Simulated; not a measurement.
# Li_Zn in ZnO (P6_3mc): charge-transition levels and formation energies

Wanted: the transition levels of a substitutional impurity in ZnO (P6_3mc), from a cell of 72 host atoms with 1 Zn taken out and 1 Li put in.

Method: place-levels on r2SCAN runs: charge-transition levels and formation energies with image-charge correction and potential alignment at the atomic sites; PAW set soft_1.

**What experiment says.**

For ZnO, wurtzite (bulk crystal), “Band structure of ZnO from resonant x-ray emission spectroscopy” (2008, arxiv:0805.4641) quotes earlier work: band gap (fundamental direct gap at Gamma, experimental literature value) 3.4 eV [Rounded literature value quoted in passing for comparison with theory; sample, method and …].

## (1) Set-up

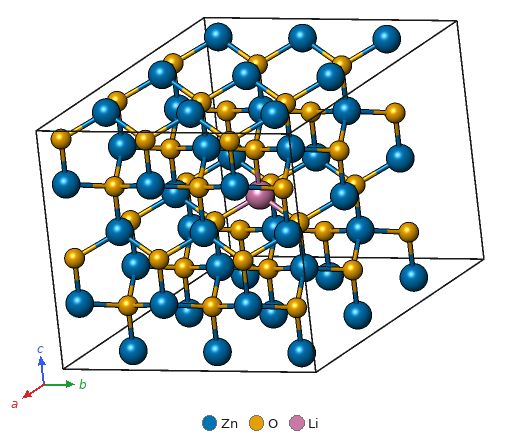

Start, viewed from a free direction; zinc blue, oxygen orange, lithium pink. Some periodic images of atoms are drawn too.

The cell holds 72 atoms: 35 Zn, 36 O and 1 Li. Its edges and angles: a = 9.705 Å, b = 9.705 Å, c = 10.424 Å, α = 90.0°, β = 90.0°, γ = 120.0°. It derives from ZnO (space group P6_3mc). Nearest the centre at fractional (0.444, 0.556, 0.500): Li38 at 0.00 Å, O11 at 1.97 Å, O43 at 1.97 Å, O35 at 1.97 Å, O40 at 1.98 Å, Zn9 at 3.21 Å, Zn41 at 3.21 Å, Zn13 at 3.21 Å.

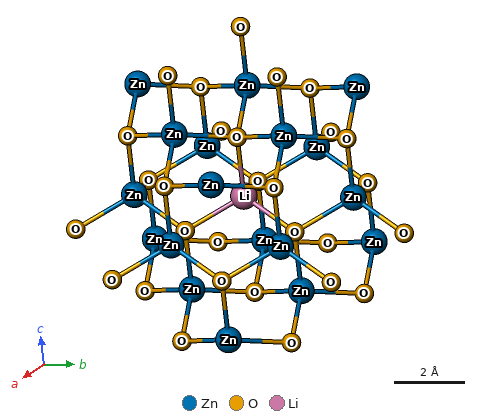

The atoms within 5 Å of the centre.

Known beforehand: the electronic dielectric constant, (5.30, 5.30, 5.34), and the static one, (10.07, 10.07, 10.93), from a response run on this crystal (DFPT, PBEsol) at that run's own cell.

The cell's shortest repeat is 9.7 Å.

## (2) What was run first

Levels follow from differences of total energies between charge states, each relaxed by itself.

Each atom starts 0.05 Å or so off its site in a random direction: a symmetric start keeps its symmetry, and would miss off-centre moves and Jahn–Teller distortions. Forces are taken at one point at (¼, ¼, ¼). The cell holds 1 electron more than the neutral one, with a uniform background that keeps it neutral on the whole.

The sampling was tested on the host first: at the k-points planned (1x1x1 shifted 0.25 0.25 0.25) its energy lies -0.008 eV an atom from the dense-mesh value, under the bound of 0.02 eV set for this test; that bounds the host's error, not the defect's.

One of the inputs; charge, spin and start change from state to state.

File qm1.relax/input.yaml:

```yaml
crystal:
  lattice:
    - [9.70468648, 0.0, 0.0]
    - [-4.85234324, 8.40450503, 0.0]
    - [0.0, 0.0, 10.424417]
  atoms:
    - { symbol: Zn, position: [0.22222222, 0.11111111, 0.25020876] }
    - { symbol: Zn, position: [0.11111111, 0.22222222, 0.00020876] }
[... 3 atom lines left out ...]
    - { symbol: Zn, position: [0.11111111, 0.22222222, 0.50020876] }
[... 2 atom lines left out ...]
    - { symbol: Zn, position: [0.22222222, 0.44444444, 0.25020876] }
[... 1 atom line left out ...]
    - { symbol: O, position: [0.22222222, 0.44444444, 0.43994624] }
[... 1 atom line left out ...]
    - { symbol: Zn, position: [0.22222222, 0.44444444, 0.75020876] }
    - { symbol: Zn, position: [0.11111111, 0.55555556, 0.50020876] }
[... 4 atom lines left out ...]
    - { symbol: O, position: [0.22222222, 0.77777778, 0.43994624] }
[... 10 atom lines left out ...]
    - { symbol: Zn, position: [0.44444444, 0.22222222, 0.50020876] }
[... 2 atom lines left out ...]
    - { symbol: Zn, position: [0.55555556, 0.44444444, 0.25020876] }
[... 1 atom line left out ...]
    - { symbol: O, position: [0.55555556, 0.44444444, 0.43994624] }
    - { symbol: O, position: [0.44444444, 0.55555556, 0.18994624] }
    - { symbol: Zn, position: [0.55555556, 0.44444444, 0.75020876] }
    - { symbol: Li, position: [0.44444444, 0.55555556, 0.50020876] }
[... 1 atom line left out ...]
    - { symbol: O, position: [0.44444444, 0.55555556, 0.68994624] }
    - { symbol: Zn, position: [0.55555556, 0.77777778, 0.25020876] }
[... 1 atom line left out ...]
    - { symbol: O, position: [0.55555556, 0.77777778, 0.43994624] }
[... 1 atom line left out ...]
    - { symbol: Zn, position: [0.55555556, 0.77777778, 0.75020876] }
    - { symbol: Zn, position: [0.44444444, 0.88888889, 0.50020876] }
[... 15 atom lines left out ...]
    - { symbol: Zn, position: [0.77777778, 0.55555556, 0.50020876] }
[... 4 atom lines left out ...]
    - { symbol: O, position: [0.88888889, 0.77777778, 0.43994624] }
[... 2 atom lines left out ...]
    - { symbol: Zn, position: [0.77777778, 0.88888889, 0.50020876] }
[... 1 atom line left out ...]
    - { symbol: O, position: [0.77777778, 0.88888889, 0.68994624] }
  host:
    repeats: [3, 3, 2]
    atoms:
      - { symbol: Zn, position: [0.66666667, 0.33333333, 0.50041752] }
      - { symbol: Zn, position: [0.33333333, 0.66666667, 0.00041752] }
      - { symbol: O, position: [0.66666667, 0.33333333, 0.87989248] }
      - { symbol: O, position: [0.33333333, 0.66666667, 0.37989248] }
total_charge: -1
basis:
  ecutwfc: 500
  xc_grid: 2
hamiltonian:
  xc: r2scan
  pseudopotentials: { kind: paw, paw: { folder: soft_1 } }
kpoints:
  mp_grid: { grid: [1, 1, 1], shift: [0.25, 0.25, 0.25] }
scf:
  occupations: { method: fixed }
  max_iter: 100
output:
  forces: true
  charged_corrections:
    epsilon: [5.3, 5.3, 5.34]
    static_epsilon: [10.07, 10.07, 10.93]
    defect_position: [0.444444, 0.555556, 0.500209]
relax:
  f_tol: 0.02
  max_steps: 80
  random_displacement: { amplitude: 0.05, seed: 7182 }
checkpoint:
  write: "../qm1.relax.run"
  compress: false
  write_wavefunctions: true
  write_every: 100000
```

Run with:

```bash
dft run input.yaml --threads 4 --pin off --max-ram 15073MiB --backend cpu --events-out ev --progress --plain --runs-dir out
```

The relaxed structure is kept and the sampling changed to a 2×2×2 shifted mesh.

The run of this state that the levels use, under r2SCAN:

File qm1.point/input.yaml:

```yaml
crystal:
  checkpoint: "../qm1.relax.run"
  host: checkpoint
total_charge: -1
basis:
  ecutwfc: 500
  xc_grid: 2
hamiltonian:
  xc: r2scan
  pseudopotentials: { kind: paw, paw: { folder: soft_1 } }
kpoints:
  mp_grid: { grid: [2, 2, 2], shift: [0.5, 0.5, 0.5] }
scf:
  occupations: { method: fermi_dirac, width: 0.01 }
  max_iter: 100
output:
  forces: true
  eigenvalues: true
  charged_corrections:
    epsilon: [5.3, 5.3, 5.34]
    static_epsilon: [10.07, 10.07, 10.93]
    defect_position: [0.444444, 0.555556, 0.500209]
  eigenstates: { localisation: true }
  populations: true
  band_densities: [{ bands: [v1, v1] }, { bands: [c1, c1] }]
  write_density: true
  write_potential: true
  volumetric_format: npy
checkpoint:
  read: "../qm1.relax.run"
  write: "../qm1.point.run"
  compress: false
  write_wavefunctions: false
  write_every: 100000
```

Relaxations under r2SCAN at one point at (¼, ¼, ¼); times on 4 threads of Arm Neoverse V2, shared host:

| charge | moment (μB) | occupations | outcome | steps | largest displacement against the far atoms (Å) | time |
| --- | --- | --- | --- | --- | --- | --- |
| −1 | 0 | fixed | converged | 6 | 0.06 | 2.9 min |
| 0 | 1 | fixed | converged | 6 | 0.05 | 6.2 min |
| +1 | 0 | fixed | converged | 4 | 0.05 | 2.5 min |
| +1 | 2 | fixed | converged | 5 | 0.05 | 5.7 min |

Single points under r2SCAN at a 2×2×2 shifted mesh; times on 4 threads of Arm Neoverse V2, shared host:

| charge | moment (μB) | occupations | outcome | time |
| --- | --- | --- | --- | --- |
| −1 | 0 | fermi-dirac | converged | 2.5 min |
| 0 | 1 | fermi-dirac | converged | 6.1 min |
| +1 | 0 | fermi-dirac | converged | 3.1 min |
| +1 | 2 | fermi-dirac | converged | 6.1 min |

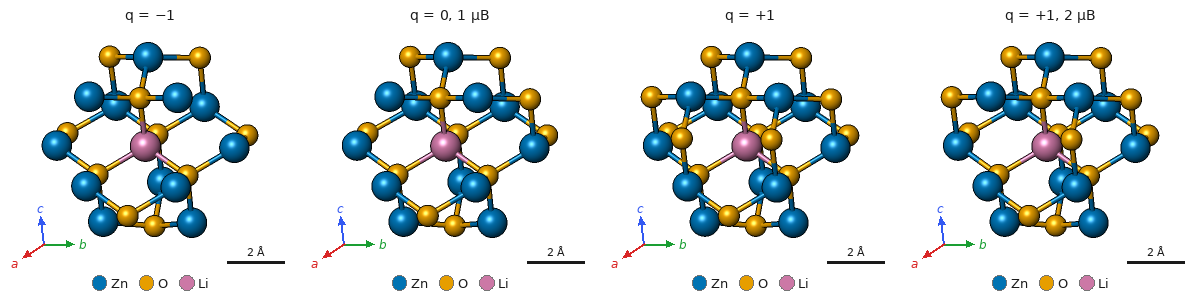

The structures near the centre after relaxation with r2SCAN, by charge.

Distances (Å) from Li38 to the nearest atoms after relaxation with r2SCAN:

| charge | moment (μB) | 1. | 2. | 3. | 4. | 5. | 6. |
| --- | --- | --- | --- | --- | --- | --- | --- |
| −1 | 0 | O 1.97 | O 1.97 | O 1.97 | O 1.98 | Zn 3.14 | Zn 3.15 |
| 0 | 1 | O 1.97 | O 1.98 | O 1.98 | O 1.99 | Zn 3.15 | Zn 3.15 |
| +1 | 0 | O 1.98 | O 1.98 | O 1.98 | O 2.00 | Zn 3.14 | Zn 3.15 |
| +1 | 2 | O 1.98 | O 1.98 | O 1.98 | O 1.99 | Zn 3.15 | Zn 3.16 |

## (3) Placing the levels, r2SCAN

A charged cell interacts with its images and the background, and its potential has another zero than the host's. place-levels removes the first by a point-charge model, screened by the static dielectric constant since the ions have relaxed around the charge, and the second by comparing potentials at atoms far from the defect.

The host is a run of the defect-free crystal in the same cutoffs, grids and k-points, so that basis and sampling errors cancel in part in the differences. The host is run in a cell of 4 atoms on a matching mesh. Its band edges are searched through the zone by a band path, so the gap is smaller than, or equal to, that on the mesh. Chemical potentials are energies per atom of Zn (hcp) and Li (bcc), run with the same functional and cutoff.

File levels.point.yaml:

```yaml
host:
  run: host.point.run
states: [qm1.point.run, q0_M1.point.run, qp1.point.run, qp1_M2.point.run]
geometry_from:
  qm1.point.run: qm1.relax.run
  q0_M1.point.run: q0_M1.relax.run
  qp1.point.run: qp1.relax.run
  qp1_M2.point.run: qp1_M2.relax.run
  host.point.run: host.relax.run
chemical_potentials:
  Zn:
    energy: -3325.676395
    dataset: "<sha256 of the dataset>"
  Li:
    energy: -205.132397
    dataset: <sha256 of the dataset>
epsilon: [5.3, 5.3, 5.34]
static_epsilon: [10.07, 10.07, 10.93]
vertical:
  - { from: qm1.point.run, to: qm1.point_neutral.run }
  - { from: qp1.point.run, to: qp1.point_neutral.run }
  - { from: qp1_M2.point.run, to: qp1_M2.point_neutral.run }
```

Run with:

```bash
dft place-levels levels.point.yaml -- --threads 4 --pin off --max-ram 15073MiB
```

Numbers of over 12 decimals in the logs are rounded to 6 here.

What it wrote:

```text
[... repeated set-up lines and file paths are left out, and long positions are rounded to six places ...]
(+1/0) 0.000 eV above the valence edge (-0.160 eV without the band-filling correction), 1.235 eV under the conduction edge
(0/-1) 0.086 eV above the valence edge, 1.149 eV under the conduction edge
formation energy of charge +1: +0.772 eV with the Fermi level at the valence edge
formation energy of charge 0: +0.772 eV with the Fermi level at the valence edge
formation energy of charge -1: +0.858 eV with the Fermi level at the valence edge
vertical -1 to 0: no energy, since no alignment is typed
  the change from vertical[0].from (qm1.point.run) to vertical[0].to (qm1.point_neutral.run): by its potential at epsilon [5.3, 5.3, 5.34] it stands at 0.467 0.534 0.496, with an rms radius of about 5.5 Å (3.2 3.2 3.0 Å across the planes of the cell's [...]
vertical +1 to 0: no energy, since no alignment is typed
  the change from vertical[1].from (qp1.point.run) to vertical[1].to (qp1.point_neutral.run): by its potential at epsilon [5.3, 5.3, 5.34] it stands at 0.469 0.531 0.512, with an rms radius of about 6.2 Å (3.4 3.4 3.9 Å across the planes of the cell's [...]
vertical +1 to 0: no energy, since no alignment is typed
  the change from vertical[2].from (qp1_M2.point.run) to vertical[2].to (qp1_M2.point_neutral.run): by its potential at epsilon [5.3, 5.3, 5.34] it stands at 0.472 0.530 0.491, with an rms radius of about 5.5 Å (2.8 2.8 3.8 Å across the planes of the cell's [...]
  edges by r2scan, gap 1.235 eV; the host is sampled to repeats of 19.41 Å
  the defect's cells are sampled to repeats of 19.41 Å, like sampling
  charge +1: -137103.0194 eV with its correction of -0.195 eV, at epsilon [10.07, 10.07, 10.93], aligned at sites: -0.4042 eV, mean over 33 atomic sites at or beyond 4.85 Å from the defect at [0.4444, 0.5556, 0.5002], with -0.003570 for the charge's moments [...]
  states[2] (qp1.point.run): levels filled in part (TS 0.008 eV): its energy is of no whole electron's
  charge 0: +0.000 eV for its dipole among its images, +0.000 omitted
  states[1] (q0_M1.point.run): levels filled in part (TS 0.004 eV): its energy is of no whole electron's
  charge -1: -137089.2577 eV with its correction of +0.373 eV, at epsilon [10.07, 10.07, 10.93], aligned at sites: -0.1634 eV, mean over 33 atomic sites at or beyond 4.85 Å from the defect at [0.4444, 0.5556, 0.5002], with +0.000000 for the charge's moments [...]
  charge +1: states[3] (qp1_M2.point.run) stands 0.073 eV higher, with a moment of 2.00 μB against 0.00
  states[3] (qp1_M2.point.run): levels filled in part (TS 0.003 eV): its energy is of no whole electron's
  of states[2] (qp1.point.run): it parts from the run at its places by a charge that spreads by about 3.4 Å along one vector (1.5 Å or more is wide), by its potential at epsilon [5.3, 5.3, 5.34], taken for that of held ions (one typed too small widens it), [...]
  of states[1] (q0_M1.point.run): its moments are held at its close (magnetization.spin_locking), by a field of 0.020 eV a Bohr magneton, and its energy and levels are of the state that this holds: a run that lets them go can end lower; [...]
  of states[0] (qm1.point.run): it parts from the run at its places by a charge that spreads by about 3.2 Å along one vector (1.5 Å or more is wide), by its potential at epsilon [5.3, 5.3, 5.34], taken for that of held ions (one typed too small widens it), [...]
  of states[3] (qp1_M2.point.run): it parts from the run at its places by a charge that spreads by about 3.8 Å along one vector (1.8 Å or more is wide), by its potential at epsilon [5.3, 5.3, 5.34], taken for that of held ions (one typed too small widens it), [...]
  of vertical[0].from (qm1.point.run): it parts from the run at its places by a charge that spreads by about 3.2 Å along one vector (1.5 Å or more is wide), by its potential at epsilon [5.3, 5.3, 5.34], taken for that of held ions (one typed too small widens [...]
  vertical[0].to (qm1.point_neutral.run): levels filled in part (TS 0.004 eV): its energy is of no whole electron's
  of vertical[0].to (qm1.point_neutral.run): its moments are held at its close (magnetization.spin_locking), by a field of 0.023 eV a Bohr magneton, and its energy and levels are of the state that this holds: a run that lets them go can end lower; [...]
  vertical[1].from (qp1.point.run): levels filled in part (TS 0.008 eV): its energy is of no whole electron's
  of vertical[1].from (qp1.point.run): it parts from the run at its places by a charge that spreads by about 3.4 Å along one vector (1.5 Å or more is wide), by its potential at epsilon [5.3, 5.3, 5.34], taken for that of held ions (one typed too small widens [...]
  vertical[1].to (qp1.point_neutral.run): levels filled in part (TS 0.005 eV): its energy is of no whole electron's
  of vertical[1].to (qp1.point_neutral.run): its moments are held at its close (magnetization.spin_locking), by a field of 0.019 eV a Bohr magneton, and its energy and levels are of the state that this holds: a run that lets them go can end lower; [...]
  vertical[2].from (qp1_M2.point.run): levels filled in part (TS 0.003 eV): its energy is of no whole electron's
  of vertical[2].from (qp1_M2.point.run): its moments are held at its close (magnetization.spin_locking), by a field of 0.057 eV a Bohr magneton, and its energy and levels are of the state that this holds: a run that lets them go can end lower; [...]
  vertical[2].to (qp1_M2.point_neutral.run): levels filled in part (TS 0.004 eV): its energy is of no whole electron's
  of vertical[2].to (qp1_M2.point_neutral.run): its moments are held at its close (magnetization.spin_locking), by a field of 0.019 eV a Bohr magneton, and its energy and levels are of the state that this holds: a run that lets them go can end lower; [...]
```

Run time: 0.4 s. Hardware: 4 threads of Arm Neoverse V2, shared host.

(Part 1 of 2 ends here.)

[Logs are printed without paths, hosts, clocks, repeated set-up lines and the standing remarks that a program may print on its own settings, such as how far it seeks lower states.]

[Hosts, paths, dates, database ids (printed as entryN), source tags and the programs' standing remarks are cut or masked in the printed files.]

[Where a table of states has a column of steps, it counts the stored structures, which are thinned; the runs took as many ionic steps or more.]

[A defect's name tells the site on which it was built; relaxed atoms can leave that site.]

[For some hosts the program warned that the k-mesh of the response run may be too coarse for force constants and the static dielectric constant; such warnings are not shown here.]
